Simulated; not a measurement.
# C₄H₃FO: single points with varied inputs

How do the results and run time of C₄H₃FO respond when the settings are drawn wide?

The runs use an electronic-structure code, Gaussian basis; the settings change from run to run.

**1. The geometry**

An earlier PBE0-D4 in a triple-zeta def2 set relaxation fixed the geometry.

SMILES `Fc1ccco1`, 9 atoms, charge 0, spin multiplicity 1.

Atoms are counted from 1 here; the program's logs count them from 0.

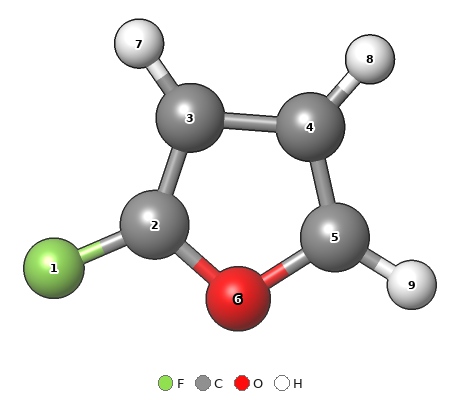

The geometry (fluorine green, carbon grey, oxygen red, hydrogen white); atoms are numbered from 1 in the order of the file.

**2. r2SCANh/def2-mTZVPP**

Set apart from the defaults: atoms shaken by 0.03 Å, high accuracy.

The input, in.yaml:

```yaml
crystal:
  periodic: [false, false, false]
  atoms:
    - {symbol: F, position_ang: [1.011749, 1.108750, -1.945986]}
    - {symbol: C, position_ang: [0.407951, 0.537810, -0.954849]}
    - {symbol: C, position_ang: [0.704022, -0.676229, -0.334700]}
    - {symbol: C, position_ang: [-0.208525, -0.679172, 0.761524]}
    - {symbol: C, position_ang: [-0.914832, 0.485108, 0.668801]}
    - {symbol: O, position_ang: [-0.496325, 1.221698, -0.399490]}
    - {symbol: H, position_ang: [1.405234, -1.338545, -0.645002]}
    - {symbol: H, position_ang: [-0.259246, -1.510068, 1.443938]}
    - {symbol: H, position_ang: [-1.687397, 0.852071, 1.332819]}
basis:
  gaussian: {orbitals: def2-mTZVPP}
hamiltonian: {xc: {name: r2SCANh}}
accuracy: high
output: {forces: true}
```

Run with:

```sh
$ dft run in.yaml --threads 4 --pin off --events-out ev --progress --plain --max-ram 10444MiB
```

Output, cut to the lines that bear on the results:

```text
Functional definition: r2SCANh
  name "r2SCANh"
  cite "Bursch, Neugebauer, Ehlert & Grimme, J. Chem. Phys. 156, 134105 (2022) doi:10.1063/5.0086040"
  cite "Furness, Kaplan, Ning, Perdew & Sun, J. Phys. Chem. Lett. 11, 8208 (2020) doi:10.1021/acs.jpclett.0c02405"
  cite "Furness, Kaplan, Ning, Perdew & Sun, J. Phys. Chem. Lett. 11, 9248 (2020) doi:10.1021/acs.jpclett.0c03077"
  parent r2scan
[...]
2920 factors; integrals over basis functions are off by at most 5.3e-9 eV
[...]
mean field -8957.39260465 eV, -329.1781066822 hartree, gradient 4.5e-8 eV, S^2 0.000000; 0 other end points of the search recorded, 0 dependent functions left out
[...]
reference -8957.39260526 eV, -329.1781067044 hartree; 22, 22 occupied and 117, 117 virtual orbitals, 2920 factors
Total energy: -8957.39260526 eV, -329.1781067044 hartree
Atom 0 at     1.011749     1.108750    -1.945986 Å, force     0.422071     0.581853    -1.173174 eV/Å
Atom 1 at     0.407951     0.537810    -0.954849 Å, force     3.102966    -3.616661    -0.283583 eV/Å
Atom 2 at     0.704022    -0.676229    -0.334700 Å, force    -2.463820     3.660845    -0.124247 eV/Å
Atom 3 at    -0.208525    -0.679172     0.761524 Å, force     0.385483     0.156673    -0.887953 eV/Å
Atom 4 at    -0.914832     0.485108     0.668801 Å, force    -0.681409    -1.084632     1.841179 eV/Å
Atom 5 at    -0.496325     1.221698    -0.399490 Å, force    -2.371432     1.546062     1.559917 eV/Å
Atom 6 at     1.405234    -1.338545    -0.645002 Å, force     1.875092    -1.887306    -0.707137 eV/Å
Atom 7 at    -0.259246    -1.510068     1.443938 Å, force    -0.411725     0.281061     0.342788 eV/Å
Atom 8 at    -1.687397     0.852071     1.332819 Å, force     0.142775     0.362105    -0.567790 eV/Å
Dipole moment:    -0.071919    -0.181138     0.218491 e Å
```

It took 16 s on 4 threads of Arm Neoverse N1, shared host; peak memory 0.68 GiB.

Largest force 4.774 eV/Å, dipole 1.41 D.

**3. wB97X-V/x2c-TZVPPall**

This run has multiplicity 3, atoms shaken by 0.15 Å, density fitting with cc-pVTZ-jkfit.

The input, in.yaml:

```yaml
crystal:
  periodic: [false, false, false]
  atoms:
    - {symbol: F, position_ang: [0.904799, 1.334762, -1.689155]}
    - {symbol: C, position_ang: [0.774546, 0.429819, -0.946533]}
    - {symbol: C, position_ang: [0.870232, -0.472273, -0.225353]}
    - {symbol: C, position_ang: [-0.244905, -0.769849, 0.868822]}
    - {symbol: C, position_ang: [-0.990292, 0.323432, 0.650095]}
    - {symbol: O, position_ang: [-0.470279, 0.972700, -0.431282]}
    - {symbol: H, position_ang: [1.465316, -1.420230, -0.453636]}
    - {symbol: H, position_ang: [-0.225887, -1.667293, 1.361854]}
    - {symbol: H, position_ang: [-1.526517, 0.740527, 1.377698]}
basis:
  gaussian: {orbitals: x2c-TZVPPall, fitting: {mean_field: cc-pVTZ-jkfit}}
magnetization: {spin_polarized: true, initial_magnetization: 2}
hamiltonian: {xc: {name: wB97X-V}}
output: {forces: true}
```

Launched as before.

Output, cut to the lines that bear on the results:

```text
Functional definition: wB97X-V
  name "wB97X-V"
  cite "Mardirossian & Head-Gordon, Phys. Chem. Chem. Phys. 16, 9904 (2014) doi:10.1039/C3CP54374A"
  cite "Becke, J. Chem. Phys. 107, 8554 (1997) doi:10.1063/1.475007"
  cite "Vydrov & Van Voorhis, J. Chem. Phys. 133, 244103 (2010) doi:10.1063/1.3521275"
[...]
      + integral(e_c_pw_opposite_spin*poly(b97_u_opposite, cos0, cos1)) + vv10(b, c)
564 factors; integrals over basis functions are off by at most 8.1e-1 eV
564 factors; integrals over basis functions are off by at most 3.7e-7 eV
[...]
mean field -8956.33277107 eV, -329.1391585166 hartree, gradient 7.2e-5 eV, S^2 2.011034; 0 other end points of the search recorded, 0 dependent functions left out
[...]
reference -8956.33277010 eV, -329.1391584809 hartree; 23, 21 occupied and 205, 207 virtual orbitals, 564 factors
Total energy: -8956.33277010 eV, -329.1391584809 hartree
Relativity: scalar
Atom 0 at     0.904799     1.334762    -1.689155 Å, force     5.509182     5.296172    -8.462622 eV/Å
Atom 1 at     0.774546     0.429819    -0.946533 Å, force    -7.562642     7.822046    -0.450565 eV/Å
Atom 2 at     0.870232    -0.472273    -0.225353 Å, force     5.069382   -18.585479     9.080822 eV/Å
Atom 3 at    -0.244905    -0.769849     0.868822 Å, force     7.537277    -3.039981    -3.194322 eV/Å
Atom 4 at    -0.990292     0.323432     0.650095 Å, force    -2.906669     3.564575    -3.813451 eV/Å
Atom 5 at    -0.470279     0.972700    -0.431282 Å, force    -5.322199     2.418878     2.603270 eV/Å
Atom 6 at     1.465316    -1.420230    -0.453636 Å, force     0.154662     1.587423     0.679261 eV/Å
Atom 7 at    -0.225887    -1.667293     1.361854 Å, force    -0.566541    -1.962610     1.070495 eV/Å
Atom 8 at    -1.526517     0.740527     1.377698 Å, force    -1.912453     2.898978     2.487113 eV/Å
Dipole moment:     0.222790    -0.261793     0.046754 e Å
```

Wall time 19 s (4 threads of Arm Neoverse N1, shared host); peak memory 0.81 GiB.

Largest force 21.297 eV/Å, dipole 1.67 D, ⟨S²⟩ 2.011.

**4. wB97X/def2-TZVPD**

Set apart from the defaults: unrestricted orbitals, finite nuclei, high accuracy.

The input, in.yaml:

```yaml
crystal:
  periodic: [false, false, false]
  atoms:
    - {symbol: F, position_ang: [0.981821, 1.122606, -1.992176]}
    - {symbol: C, position_ang: [0.466461, 0.533861, -0.943703]}
    - {symbol: C, position_ang: [0.730360, -0.648602, -0.352188]}
    - {symbol: C, position_ang: [-0.182490, -0.699350, 0.750466]}
    - {symbol: C, position_ang: [-0.900011, 0.443715, 0.717043]}
    - {symbol: O, position_ang: [-0.500925, 1.217046, -0.336526]}
    - {symbol: H, position_ang: [1.464732, -1.374605, -0.655948]}
    - {symbol: H, position_ang: [-0.283044, -1.494082, 1.472077]}
    - {symbol: H, position_ang: [-1.688306, 0.853109, 1.324055]}
basis:
  gaussian: {orbitals: def2-TZVPD, nuclear_model: gaussian}
magnetization: {spin_polarized: true, initial_magnetization: 0}
hamiltonian: {xc: {name: wB97X}}
accuracy: high
output: {forces: true}
```

The command is unchanged.

Output, cut to the lines that bear on the results:

```text
Functional definition: wB97X
  name "wB97X"
  cite "Chai & Head-Gordon, J. Chem. Phys. 128, 084106 (2008) doi:10.1063/1.2834918"
  cite "Becke, J. Chem. Phys. 107, 8554 (1997) doi:10.1063/1.475007"
[...]
  # The coefficients of nought are those of the uniform gas.
[...]
      + exact_x_lr(omega)
[...]
      + integral(e_c_pw_opposite_spin*poly(b97_u_opposite, 1, cos1, cos2, cos3, cos4))
4137 factors; integrals over basis functions are off by at most 3.7e-9 eV
543 factors; integrals over basis functions are off by at most 2.1e-9 eV
[...]
mean field -8960.91584016 eV, -329.3075831988 hartree, gradient 2.2e-8 eV, S^2 0.000000; 0 other end points of the search recorded, 0 dependent functions left out
[...]
reference -8960.91583594 eV, -329.3075830440 hartree; 22, 22 occupied and 233, 233 virtual orbitals, 4137 factors
Total energy: -8960.91583594 eV, -329.3075830440 hartree
Atom 0 at     0.981821     1.122606    -1.992176 Å, force     0.097120     0.104447    -0.192286 eV/Å
Atom 1 at     0.466461     0.533861    -0.943703 Å, force    -0.022793    -0.257364     0.216606 eV/Å
Atom 2 at     0.730360    -0.648602    -0.352188 Å, force     0.060758     0.127837    -0.164636 eV/Å
Atom 3 at    -0.182490    -0.699350     0.750466 Å, force    -0.158459     0.111766     0.097563 eV/Å
Atom 4 at    -0.900011     0.443715     0.717043 Å, force     0.039666    -0.160520     0.074420 eV/Å
Atom 5 at    -0.500925     1.217046    -0.336526 Å, force    -0.005263     0.056708    -0.032820 eV/Å
Atom 6 at     1.464732    -1.374605    -0.655948 Å, force    -0.002655     0.010552    -0.004300 eV/Å
Atom 7 at    -0.283044    -1.494082     1.472077 Å, force    -0.008118     0.013618    -0.000553 eV/Å
Atom 8 at    -1.688306     0.853109     1.324055 Å, force    -0.000255    -0.007044     0.006006 eV/Å
Dipole moment:    -0.056437    -0.234575     0.244148 e Å
```

It took 1.9 min on 4 threads of Arm Neoverse N1, shared host; peak memory 2.9 GiB.

Largest force 0.337 eV/Å, dipole 1.65 D, ⟨S²⟩ 0.000.

**5. RPBE/def2-mTZVPP**

Options: unrestricted orbitals, atoms shaken by 0.03 Å, high accuracy.

The input, in.yaml:

```yaml
crystal:
  periodic: [false, false, false]
  atoms:
    - {symbol: F, position_ang: [1.052453, 1.165766, -1.962651]}
    - {symbol: C, position_ang: [0.499518, 0.571885, -0.925293]}
    - {symbol: C, position_ang: [0.727671, -0.644932, -0.336724]}
    - {symbol: C, position_ang: [-0.199669, -0.679051, 0.760560]}
    - {symbol: C, position_ang: [-0.911852, 0.461626, 0.738741]}
    - {symbol: O, position_ang: [-0.508704, 1.193771, -0.318736]}
    - {symbol: H, position_ang: [1.472954, -1.368693, -0.681678]}
    - {symbol: H, position_ang: [-0.344904, -1.473631, 1.445358]}
    - {symbol: H, position_ang: [-1.717529, 0.899264, 1.299442]}
basis:
  gaussian: {orbitals: def2-mTZVPP}
magnetization: {spin_polarized: true, initial_magnetization: 0}
hamiltonian: {xc: {name: RPBE}}
accuracy: high
output: {forces: true}
```

Same command.

Output, cut to the lines that bear on the results:

```text
Functional definition: RPBE
  name "RPBE"
  cite "Hammer, Hansen & Nørskov, Phys. Rev. B 59, 7413 (1999) doi:10.1103/PhysRevB.59.7413"
  cite "Perdew, Burke & Ernzerhof, Phys. Rev. Lett. 77, 3865 (1996) doi:10.1103/PhysRevLett.77.3865"
[...]
2914 factors; integrals over basis functions are off by at most 5.6e-9 eV
[...]
mean field -8962.60772849 eV, -329.3697589481 hartree, gradient 9.2e-8 eV, S^2 0.000000; 0 other end points of the search recorded, 0 dependent functions left out
[...]
reference -8962.60773153 eV, -329.3697590600 hartree; 22, 22 occupied and 117, 117 virtual orbitals, 2914 factors
Total energy: -8962.60773153 eV, -329.3697590600 hartree
Atom 0 at     1.052453     1.165766    -1.962651 Å, force     0.113156     0.485214    -0.527883 eV/Å
Atom 1 at     0.499518     0.571885    -0.925293 Å, force     0.064796    -1.515755     0.495364 eV/Å
Atom 2 at     0.727671    -0.644932    -0.336724 Å, force     0.634312    -0.062323    -0.419669 eV/Å
Atom 3 at    -0.199669    -0.679051     0.760560 Å, force     0.521081    -0.910983    -0.075610 eV/Å
Atom 4 at    -0.911852     0.461626     0.738741 Å, force    -0.560379    -0.010841     0.266909 eV/Å
Atom 5 at    -0.508704     1.193771    -0.318736 Å, force    -0.285564     2.786273    -1.071863 eV/Å
Atom 6 at     1.472954    -1.368693    -0.681678 Å, force    -0.245512     0.079078     0.325151 eV/Å
Atom 7 at    -0.344904    -1.473631     1.445358 Å, force     0.003158    -0.832423     0.713530 eV/Å
Atom 8 at    -1.717529     0.899264     1.299442 Å, force    -0.245048    -0.018239     0.294070 eV/Å
Dipole moment:    -0.076720    -0.170681     0.193460 e Å
```

It took 11 s on 4 threads of Arm Neoverse N1, shared host; peak memory 0.56 GiB.

Largest force 2.999 eV/Å, dipole 1.29 D, ⟨S²⟩ 0.000.

**6. HF/def2-mTZVP**

This run has coordinates scaled by 0.96, relativity set to none.

The input, in.yaml:

```yaml
crystal:
  periodic: [false, false, false]
  atoms:
    - {symbol: F, position_ang: [0.942548, 1.077701, -1.912489]}
    - {symbol: C, position_ang: [0.447802, 0.512507, -0.905955]}
    - {symbol: C, position_ang: [0.701145, -0.622658, -0.338100]}
    - {symbol: C, position_ang: [-0.175190, -0.671376, 0.720447]}
    - {symbol: C, position_ang: [-0.864011, 0.425966, 0.688361]}
    - {symbol: O, position_ang: [-0.480888, 1.168365, -0.323065]}
    - {symbol: H, position_ang: [1.406143, -1.319621, -0.629710]}
    - {symbol: H, position_ang: [-0.271722, -1.434319, 1.413194]}
    - {symbol: H, position_ang: [-1.620774, 0.818985, 1.271093]}
basis:
  gaussian: {orbitals: def2-mTZVP}
hamiltonian: {xc: {name: HF}, pseudopotentials: {relativity: none}}
output: {forces: true}
```

The command is unchanged.

Output, cut to the lines that bear on the results:

```text
Functional definition: HF
  name "HF"
  cite "Fock, Z. Phys. 61, 126 (1930) doi:10.1007/BF01340294"
  parent pbe
[...]
1162 factors; integrals over basis functions are off by at most 9.7e-4 eV
[...]
mean field -8913.57819682 eV, -327.5679568928 hartree, gradient 1.9e-5 eV, S^2 0.000000; 0 other end points of the search recorded, 0 dependent functions left out
[...]
reference -8913.57819682 eV, -327.5679568928 hartree; 22, 22 occupied and 106, 106 virtual orbitals, 1162 factors
Total energy: -8913.57819682 eV, -327.5679568928 hartree
Atom 0 at     0.942548     1.077701    -1.912489 Å, force     1.227863     1.213282    -2.353199 eV/Å
Atom 1 at     0.447802     0.512507    -0.905955 Å, force     0.382713     0.265788    -0.654178 eV/Å
Atom 2 at     0.701145    -0.622658    -0.338100 Å, force     1.611154    -1.404223    -0.805832 eV/Å
Atom 3 at    -0.175190    -0.671376     0.720447 Å, force    -0.438351    -1.596734     1.723503 eV/Å
Atom 4 at    -0.864011     0.425966     0.688361 Å, force    -1.553840     0.658573     1.308319 eV/Å
Atom 5 at    -0.480888     1.168365    -0.323065 Å, force    -1.026882     2.517388    -0.713983 eV/Å
Atom 6 at     1.406143    -1.319621    -0.629710 Å, force     1.021155    -1.011657    -0.420048 eV/Å
Atom 7 at    -0.271722    -1.434319     1.413194 Å, force    -0.151061    -1.080334     0.998174 eV/Å
Atom 8 at    -1.620774     0.818985     1.271093 Å, force    -1.072752     0.437917     0.917244 eV/Å
Dipole moment:    -0.058369    -0.222013     0.236866 e Å
```

It took 1.6 s on 4 threads of Arm Neoverse N1, shared host.

Largest force 2.918 eV/Å, dipole 1.58 D.

(Part 1 of 2 ends here.)
